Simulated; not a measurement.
# The crystal structure of EuCo₂Ge₂

EuCo₂Ge₂ (space group I4/mmm, No. 139); a = 3.936 Å and c = 10.281 Å. The picture shows the structure after relaxing cell and atoms with PBEsol.

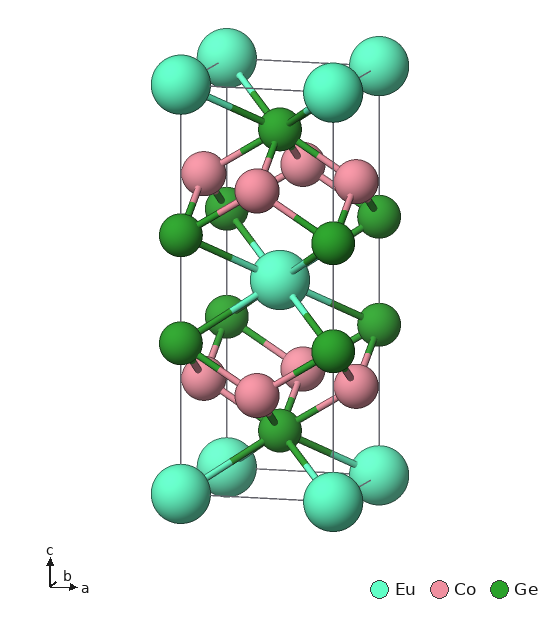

An atom on a face belongs half to this cell, one on an edge a quarter and one at a corner an eighth, since the neighbouring cells share it. That gives:

| element | place | drawn | share of each | atoms |
| --- | --- | --- | --- | --- |
| Eu | at a corner | 8 | 1/8 | 1 |
| Eu | inside | 1 | 1 | 1 |
| Co | on a face | 8 | 1/2 | 4 |
| Ge | on an edge | 8 | 1/4 | 2 |
| Ge | inside | 2 | 1 | 2 |

So the cell holds 2 Eu, 4 Co and 4 Ge, which is two formula units of EuCo₂Ge₂.

Its volume is 159.26 Å³ and the atoms in it weigh 830.18 u, so the density is 830.18 × 1.6605 / 159.26 = 8.66 g/cm³.

Run time: 47 s on 4 threads of AMD EPYC 9R45 (Zen 5), shared host (cell relaxation, PBEsol, spin-polarised, EuCo2Ge2, 5 atoms, k-mesh 10×10×10, cutoff 420 eV).
